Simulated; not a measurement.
# CHBS (triplet): trial inputs and their diagnosis at distance C2–H4 = 2.916 Å

2 inputs are run for CHBS (triplet) as typed; the log has to tell whether the result can be used and what must change.

Method: the settings change from run to run; program: unnamed code, Gaussian basis.

19 further runs of the same task are left out: 2 for a mislabelled method, 13 that didn't finish, 4 set aside as unsound or not needed.

### 1 What is computed

The geometry derives from a PBE0/def2-TZVP stationary point (not a proven minimum). One bond is set to the value named and the two fragments are kept rigid.

4 atoms, charge 0, spin multiplicity 3.

Atoms are counted from 1 here; the program's logs count them from 0.

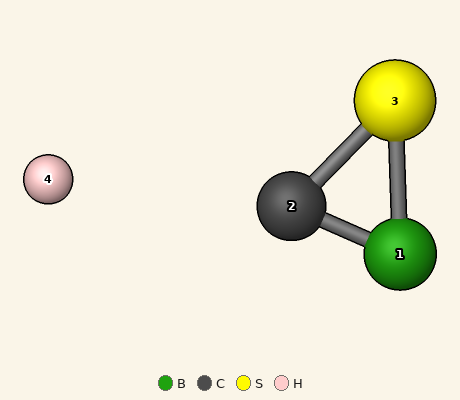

The geometry (boron green, carbon dark grey, sulfur yellow, hydrogen pink); atoms are numbered from 1 in the order of the file.

### 2 Attempt 1

File in.yaml:

```yaml
crystal:
  periodic: [false, false, false]
  atoms:
    - {symbol: B, position_ang: [0.000000, -0.970493, 0.790745]}
    - {symbol: C, position_ang: [0.000000, 0.426742, 1.011991]}
    - {symbol: S, position_ang: [0.000000, 0.071935, -0.718416]}
    - {symbol: H, position_ang: [0.000000, 3.035839, 2.314169]}
basis:
  gaussian: {orbitals: 6-31G, point_charges: [{charge: -1.00, position_ang: [4.113, 0.241, -0.259]}]}
magnetization: {spin_polarized: false, initial_magnetization: 2}
correlation: {active_space: {ras: {orbitals: [6, 2, 18], electrons: 34, max_holes: 2, max_particles: 2}, fixed_orbitals: true}}
```

Run with:

```
$ dft run in.yaml --threads 1 --pin off --events-out ev --progress --plain --max-ram 2393MiB
```

The program printed:

```text
Functional definition: HF
  name "HF"
  cite "Fock, Z. Phys. 61, 126 (1930) doi:10.1007/BF01340294"
  parent pbe
  exchange = exact_x
  correlation = 0
425 factors; integrals over basis functions are off by at most 1.3e-4 eV
mean field evaluation 1: about -12520.9600 eV, gradient 1.5e1 eV
mean field evaluation 2: about -12521.0516 eV, gradient 1.5e1 eV
mean field evaluation 4: about -12524.9194 eV, gradient 3.6e0 eV
mean field evaluation 8: about -12525.0868 eV, gradient 2.6e-1 eV
mean field evaluation 16: about -12514.6769 eV, gradient 3.6e1 eV
mean field evaluation 32: about -12512.5514 eV, gradient 2.2e1 eV
mean field -12525.08838856 eV, -460.2885084699 hartree, gradient 1.7e-6 eV, S^2 2.000000; 3 other end points of the search recorded, 0 dependent functions left out
reference -12525.08838856 eV, -460.2885084699 hartree; 15, 13 occupied and 18, 20 virtual orbitals, 425 factors
Error: 34 electrons in 26 orbitals form no window around the highest filled level of the reference
```

It took 0.36 s on 1 thread of Arm Neoverse V1, shared host.

**Diagnosis.** The run stopped with an error. The electron count of the restricted space is wrong. Fix: count the correlated electrons again.

### 3 Attempt 2

File in.yaml:

```yaml
crystal:
  periodic: [false, false, false]
  atoms:
    - {symbol: B, position_ang: [0.000000, -0.970493, 0.790745]}
    - {symbol: C, position_ang: [0.000000, 0.426742, 1.011991]}
    - {symbol: S, position_ang: [0.000000, 0.071935, -0.718416]}
    - {symbol: H, position_ang: [0.000000, 3.035839, 2.314169]}
basis:
  gaussian: {orbitals: "6-31G*", point_charges: [{charge: 1.00, position_ang: [3.772, 0.301, 0.881]}]}
magnetization: {spin_polarized: false, initial_magnetization: 2}
correlation: {method: sc_nevpt2, electrons: valence}
output: {forces: true}
```

The command is unchanged.

The program printed:

```text
Error: this correlation method needs an active space: name one as the reference
```

Run time: 0.03 s. Hardware: 1 thread of Arm Neoverse V1, shared host.

What is wrong: The run was refused. This method needs an active space and has none. Fix: add an active_space block.

### 4 Summary

| attempt | level | ended | cause | time |
| --- | --- | --- | --- | --- |
| 1 | CISD/6-31G | stopped by an error | the electron count of the restricted space is wrong | 0.36 s |
| 2 | 'sc_nevpt2'/6-31G* | refused | this method needs an active space and has none | 0.03 s |

1 stopped by an error, 1 refused.
